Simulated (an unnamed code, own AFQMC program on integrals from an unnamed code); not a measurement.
# SiNF (triplet): quantum Monte Carlo beside coupled cluster at distance N2–Si3 = 5.619 Å, cc-pVDZ

How near does AFQMC come to the top of the ladder for SiNF (triplet)?

Program: unnamed code, Gaussian basis, and an in-house AFQMC program on its integrals; all values are calculated. Level of theory: cc-pVDZ, frozen cores. These are calculated values, not measurements.

To be run: PBE (unrestricted); r2SCAN (unrestricted); PBE0 (unrestricted); B3LYP (unrestricted); wB97M-V (unrestricted); B2PLYP (unrestricted); CCSD(T) on UHF; Phaseless AFQMC, CISD trial on UHF.

1 further run of the same task is left out (it didn't finish). Runs told in other sessions of the task aren't counted.

## (1) What is computed

The geometry derives from a PBE0/def2-TZVP stationary point (not a proven minimum). One bond is set to the value named and the two fragments are kept rigid.

3 atoms, charge 0, spin multiplicity 3.

Atoms are counted from 1 here; the program's logs count them from 0.

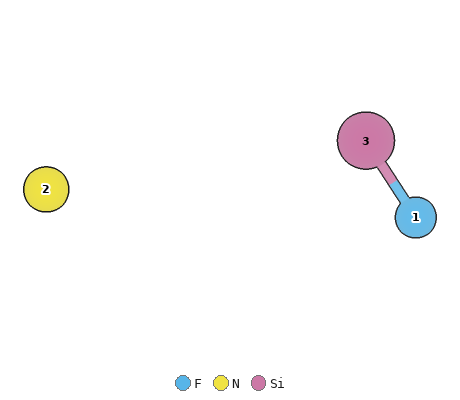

The geometry (fluorine blue, nitrogen yellow, silicon pink); atoms are numbered from 1 in the order of the file.

## (2) PBE (unrestricted)

in.yaml

```yaml
crystal:
  periodic: [false, false, false]
  atoms:
    - {symbol: F, position_ang: [0.000000, -0.142692, 2.001847]}
    - {symbol: N, position_ang: [0.000000, 2.159766, -4.012561]}
    - {symbol: Si, position_ang: [0.000000, -0.980587, 0.646983]}
basis:
  gaussian: {orbitals: cc-pVDZ}
magnetization: {spin_polarized: true, initial_magnetization: 2}
hamiltonian: {xc: {name: PBE}}
output: {orbitals: {seedname: orbitals}}
```

On the command line:

```console
> dft run in.yaml --threads 1 --pin off --events-out ev --progress --plain --max-ram 1382MiB
```

What it wrote:

```text
Functional definition: PBE
  name "PBE"
  cite "Perdew, Burke & Ernzerhof, Phys. Rev. Lett. 77, 3865 (1996) doi:10.1103/PhysRevLett.77.3865"
  parent pbe
  parameter kappa = 0.804
  parameter beta = 0.06672455060314922
  exchange = pbe_x(kappa = kappa, mu = beta*pi^2/3)
  correlation = pbe_c(beta = beta)
572 factors; their error is unknown
mean field evaluation 1: about -12058.7847 eV, gradient 3.4e1 eV
mean field evaluation 2: about -11857.4044 eV, gradient 7.7e1 eV
mean field evaluation 4: about -12069.9706 eV, gradient 8.3e0 eV
mean field evaluation 8: about -12070.3442 eV, gradient 6.6e-1 eV
mean field evaluation 16: about -12070.3286 eV, gradient 6.2e-4 eV
mean field evaluation 32: about -12070.3329 eV, gradient 2.2e-2 eV
mean field evaluation 64: about -12070.3286 eV, gradient 1.4e-3 eV
mean field evaluation 96: about -12070.1542 eV, gradient 2.4e0 eV
mean field -12070.33336024 eV, -443.5765694230 hartree, gradient 6.2e-6 eV, S^2 2.992038; 9 other end points of the search recorded, 0 dependent functions left out
reference -12070.33339007 eV, -443.5765705191 hartree; 16, 14 occupied and 30, 32 virtual orbitals, 572 factors
Total energy: -12070.33339007 eV, -443.5765705191 hartree
```

Run time: 2.9 s. Hardware: 1 thread of AMD EPYC 9R45 (Zen 5), shared host.

From the report: ⟨S²⟩ of the determinant 2.992 (pure triplet: 2.00). The determinant of PBE (⟨S²⟩ 2.99) is far from a pure spin state, so its energy mixes those of several spin states; that is harmless only where they are near-degenerate.

## (3) r2SCAN (unrestricted)

in.yaml: that of step 2 with these lines changed.

```diff
@@ -9,3 +9,2 @@
 magnetization: {spin_polarized: true, initial_magnetization: 2}
-hamiltonian: {xc: {name: PBE}}
-output: {orbitals: {seedname: orbitals}}
+hamiltonian: {xc: {name: r2SCAN}}
```

The command is unchanged.

What it wrote:

```text
Functional definition: r2SCAN
  name "r2SCAN"
  cite "Furness, Kaplan, Ning, Perdew & Sun, J. Phys. Chem. Lett. 11, 8208 (2020) doi:10.1021/acs.jpclett.0c02405"
  cite "Furness, Kaplan, Ning, Perdew & Sun, J. Phys. Chem. Lett. 11, 9248 (2020) doi:10.1021/acs.jpclett.0c03077"
  parent r2scan
  parameter k0 = 0.174
  parameter k1 = 0.065
  parameter a1 = 4.9479
  exchange = r2scan_x(k0 = k0, k1 = k1, a1 = a1)
  correlation = r2scan_c
572 factors; their error is unknown
mean field evaluation 1: about -12065.0731 eV, gradient 3.2e1 eV
mean field evaluation 2: about -11865.8035 eV, gradient 7.3e1 eV
mean field evaluation 4: about -12059.1100 eV, gradient 2.6e1 eV
mean field evaluation 8: about -12067.4382 eV, gradient 2.0e1 eV
mean field evaluation 16: about -12076.3586 eV, gradient 2.1e-4 eV
mean field evaluation 32: about -12076.3585 eV, gradient 6.7e-2 eV
mean field evaluation 64: about -12076.3578 eV, gradient 1.4e-4 eV
mean field -12076.35856147 eV, -443.7979914843 hartree, gradient 4.9e-6 eV, S^2 3.010022; 5 other end points of the search recorded, 0 dependent functions left out
reference -12076.35857132 eV, -443.7979918462 hartree; 16, 14 occupied and 30, 32 virtual orbitals, 572 factors
Total energy: -12076.35857132 eV, -443.7979918462 hartree
```

Run time: 6.5 s. Hardware: 1 thread of AMD EPYC 9R45 (Zen 5), shared host.

From the report: ⟨S²⟩ of the determinant 3.010 (pure triplet: 2.00). The determinant of r2SCAN (⟨S²⟩ 3.01) is far from a pure spin state, so its energy mixes those of several spin states; that is harmless only where they are near-degenerate.

## (4) PBE0 (unrestricted)

in.yaml: that of step 3 with these lines changed.

```diff
@@ -9,2 +9,3 @@
 magnetization: {spin_polarized: true, initial_magnetization: 2}
-hamiltonian: {xc: {name: r2SCAN}}
+hamiltonian: {xc: {name: PBE0}}
+output: {orbitals: {seedname: orbitals}}
```

Same command.

What it wrote:

```text
Functional definition: PBE0
  name "PBE0"
  cite "Adamo & Barone, J. Chem. Phys. 110, 6158 (1999) doi:10.1063/1.478522"
  cite "Perdew, Burke & Ernzerhof, Phys. Rev. Lett. 77, 3865 (1996) doi:10.1103/PhysRevLett.77.3865"
  parent pbe
  parameter a = 0.25
  parameter kappa = 0.804
  parameter beta = 0.06672455060314922
  exchange = (1 - a)*pbe_x(kappa = kappa, mu = beta*pi^2/3) + a*exact_x
  correlation = pbe_c(beta = beta)
450 factors; integrals over basis functions are off by at most 7.2e-4 eV
mean field evaluation 1: about -12060.6088 eV, gradient 3.0e1 eV
mean field evaluation 2: about -11864.7107 eV, gradient 7.0e1 eV
mean field evaluation 4: about -12063.0640 eV, gradient 1.7e1 eV
mean field evaluation 8: about -12063.0969 eV, gradient 1.7e1 eV
mean field evaluation 16: about -12071.3805 eV, gradient 1.3e-5 eV
mean field evaluation 32: about -12071.3805 eV, gradient 8.2e-3 eV
mean field -12071.38049791 eV, -443.6150510226 hartree, gradient 2.5e-6 eV, S^2 3.007044; 2 other end points of the search recorded, 0 dependent functions left out
reference -12071.38052042 eV, -443.6150518497 hartree; 16, 14 occupied and 30, 32 virtual orbitals, 450 factors
Total energy: -12071.38052042 eV, -443.6150518497 hartree
```

Wall time 1.4 s (1 thread of AMD EPYC 9R45 (Zen 5), shared host).

From the report: ⟨S²⟩ of the determinant 3.007 (pure triplet: 2.00). The determinant of PBE0 (⟨S²⟩ 3.01) is far from a pure spin state, so its energy mixes those of several spin states; that is harmless only where they are near-degenerate.

## (5) B3LYP (unrestricted)

in.yaml: that of step 4 with these lines changed.

```diff
@@ -9,3 +9,2 @@
 magnetization: {spin_polarized: true, initial_magnetization: 2}
-hamiltonian: {xc: {name: PBE0}}
-output: {orbitals: {seedname: orbitals}}
+hamiltonian: {xc: {name: B3LYP}}
```

Same command.

What it wrote:

```text
Functional definition: B3LYP
  name "B3LYP"
  cite "Stephens, Devlin, Chabalowski & Frisch, J. Phys. Chem. 98, 11623 (1994) doi:10.1021/j100096a001"
  cite "Becke, Phys. Rev. A 38, 3098 (1988) doi:10.1103/PhysRevA.38.3098"
  cite "Lee, Yang & Parr, Phys. Rev. B 37, 785 (1988) doi:10.1103/PhysRevB.37.785"
  cite "Vosko, Wilk & Nusair, Can. J. Phys. 58, 1200 (1980) doi:10.1139/p80-159"
  parameter a0 = 0.2
  parameter ax = 0.72
  parameter ac = 0.81
  exchange = (1 - a0 - ax)*slater_x + ax*b88_x + a0*exact_x
  correlation = (1 - ac)*vwn_rpa_c + ac*lyp_c
450 factors; integrals over basis functions are off by at most 7.2e-4 eV
mean field evaluation 1: about -12068.4519 eV, gradient 3.2e1 eV
mean field evaluation 2: about -11870.7295 eV, gradient 7.2e1 eV
mean field evaluation 4: about -12071.3401 eV, gradient 1.7e1 eV
mean field evaluation 8: about -12071.3663 eV, gradient 1.7e1 eV
mean field evaluation 16: about -12079.4236 eV, gradient 8.6e-3 eV
mean field evaluation 32: about -12079.4236 eV, gradient 6.5e-3 eV
mean field evaluation 64: about -12079.4236 eV, gradient 1.2e-2 eV
mean field -12079.42363776 eV, -443.9106309604 hartree, gradient 5.2e-6 eV, S^2 3.005064; 5 other end points of the search recorded, 0 dependent functions left out
reference -12079.42384125 eV, -443.9106384384 hartree; 16, 14 occupied and 30, 32 virtual orbitals, 450 factors
Total energy: -12079.42384125 eV, -443.9106384384 hartree
```

It took 2.5 s on 1 thread of AMD EPYC 9R45 (Zen 5), shared host.

From the report: ⟨S²⟩ of the determinant 3.005 (pure triplet: 2.00). The determinant of B3LYP (⟨S²⟩ 3.01) is far from a pure spin state, so its energy mixes those of several spin states; that is harmless only where they are near-degenerate.

## (6) wB97M-V (unrestricted)

in.yaml: that of step 5 with these lines changed.

```diff
@@ -9,2 +9,3 @@
 magnetization: {spin_polarized: true, initial_magnetization: 2}
-hamiltonian: {xc: {name: B3LYP}}
+hamiltonian: {xc: {name: wB97M-V}}
+output: {orbitals: {seedname: orbitals}}
```

Same command.

What it wrote:

```text
Functional definition: wB97M-V
  name "wB97M-V"
  cite "Mardirossian & Head-Gordon, J. Chem. Phys. 144, 214110 (2016) doi:10.1063/1.4952647"
  cite "Becke, J. Chem. Phys. 107, 8554 (1997) doi:10.1063/1.475007"
  cite "Vydrov & Van Voorhis, J. Chem. Phys. 133, 244103 (2010) doi:10.1063/1.3521275"
  # Of w^i u^j: cxij and so on, Table III.
  parameter omega = 0.3/bohr
  parameter cx = 0.15
  parameter cx01 = 1.007
  parameter cx10 = 0.259
  parameter css00 = 0.443
  parameter css04 = -1.437
  parameter css10 = -4.535
  parameter css20 = -3.390
  parameter css43 = 4.278
  parameter cos00 = 1.000
  parameter cos10 = 1.358
  parameter cos20 = 2.924
  parameter cos21 = -8.812
  parameter cos60 = -1.390
  parameter cos61 = 9.142
  parameter b = 6.0
  parameter c = 0.01
  gx(w, u) = 1 - cx + cx01*u + cx10*w
  gss(w, u) = css00 + css04*u^4 + css10*w + css20*w^2 + css43*w^4*u^3
  gos(w, u) = cos00 + cos10*w + (cos20 + cos21*u)*w^2 + (cos60 + cos61*u)*w^6
  exchange = spin_sum(e_x_unif_sr(omega)*gx(b97_w, b97_u_x)) + cx*exact_x_sr(omega) + exact_x_lr(omega)
  correlation = spin_sum(e_c_pw_mod_same_spin*gss(b97_w, b97_u_same))
      + integral(e_c_pw_mod_opposite_spin*gos(b97_w_opposite, b97_u_opposite)) + vv10(b, c)
450 factors; integrals over basis functions are off by at most 7.2e-4 eV
115 factors; integrals over basis functions are off by at most 1.8e-5 eV
mean field evaluation 1: about -12067.2983 eV, gradient 2.9e1 eV
mean field evaluation 2: about -11962.1815 eV, gradient 6.0e1 eV
mean field evaluation 4: about -12069.3238 eV, gradient 1.8e1 eV
mean field evaluation 8: about -12069.3454 eV, gradient 1.8e1 eV
mean field evaluation 16: about -12077.5318 eV, gradient 1.8e-4 eV
mean field evaluation 32: about -12077.5318 eV, gradient 1.6e-4 eV
mean field -12077.53180524 eV, -443.8411073975 hartree, gradient 7.8e-6 eV, S^2 3.002685; 2 other end points of the search recorded, 0 dependent functions left out
reference -12077.53183758 eV, -443.8411085861 hartree; 16, 14 occupied and 30, 32 virtual orbitals, 450 factors
Total energy: -12077.53183758 eV, -443.8411085861 hartree
```

Run time: 6 s. Hardware: 1 thread of AMD EPYC 9R45 (Zen 5), shared host.

From the report: ⟨S²⟩ of the determinant 3.003 (pure triplet: 2.00). The determinant of wB97M-V (⟨S²⟩ 3.00) is far from a pure spin state, so its energy mixes those of several spin states; that is harmless only where they are near-degenerate.

## (7) B2PLYP (unrestricted)

in.yaml: that of step 6 with these lines changed.

```diff
@@ -9,3 +9,3 @@
 magnetization: {spin_polarized: true, initial_magnetization: 2}
-hamiltonian: {xc: {name: wB97M-V}}
-output: {orbitals: {seedname: orbitals}}
+hamiltonian: {xc: {name: B2PLYP}}
+correlation: {electrons: outside_noble_gas}
```

The command is unchanged.

What it wrote:

```text
Functional definition: B2PLYP
  name "B2PLYP"
  cite "Grimme, J. Chem. Phys. 124, 034108 (2006) doi:10.1063/1.2148954"
  cite "Becke, Phys. Rev. A 38, 3098 (1988) doi:10.1103/PhysRevA.38.3098"
  cite "Lee, Yang & Parr, Phys. Rev. B 37, 785 (1988) doi:10.1103/PhysRevB.37.785"
  parameter a = 0.53
  parameter c = 0.27
  exchange = (1 - a)*b88_x + a*exact_x
  correlation = (1 - c)*lyp_c + c*(mp2_os + mp2_ss)
450 factors; integrals over basis functions are off by at most 7.2e-4 eV
mean field evaluation 1: about -12059.4633 eV, gradient 2.7e1 eV
mean field evaluation 2: about -12059.4842 eV, gradient 2.7e1 eV
mean field evaluation 4: about -12059.0857 eV, gradient 2.9e1 eV
mean field evaluation 8: about -12061.2026 eV, gradient 1.7e1 eV
mean field evaluation 16: about -12069.7224 eV, gradient 7.0e-5 eV
mean field evaluation 32: about -12069.7224 eV, gradient 1.7e-3 eV
mean field evaluation 64: about -12069.7224 eV, gradient 1.5e-3 eV
mean field -12069.72242274 eV, -443.5541178840 hartree, gradient 6.3e-7 eV, S^2 3.010486; 3 other end points of the search recorded, 0 dependent functions left out
7 core orbitals not correlated: weight in the atoms' cores, before any rotation towards them, 1.000 or more for the frozen orbitals, at most 0.000 for the correlated occupied ones
reference -12069.72255241 eV, -443.5541226491 hartree; 9, 7 occupied and 30, 32 virtual orbitals, 450 factors
second order -10.48068948 eV of doubles, -0.00000000 eV of singles
Total energy: -12072.55233856 eV, -443.6581153724 hartree
```

Run time: 2.9 s. Hardware: 1 thread of AMD EPYC 9R45 (Zen 5), shared host.

From the report: ⟨S²⟩ of the determinant 3.010 (pure triplet: 2.00). The determinant of B2PLYP (⟨S²⟩ 3.01) is far from a pure spin state, so its energy mixes those of several spin states; that is harmless only where they are near-degenerate.

(Continued in part 2 of 2.)
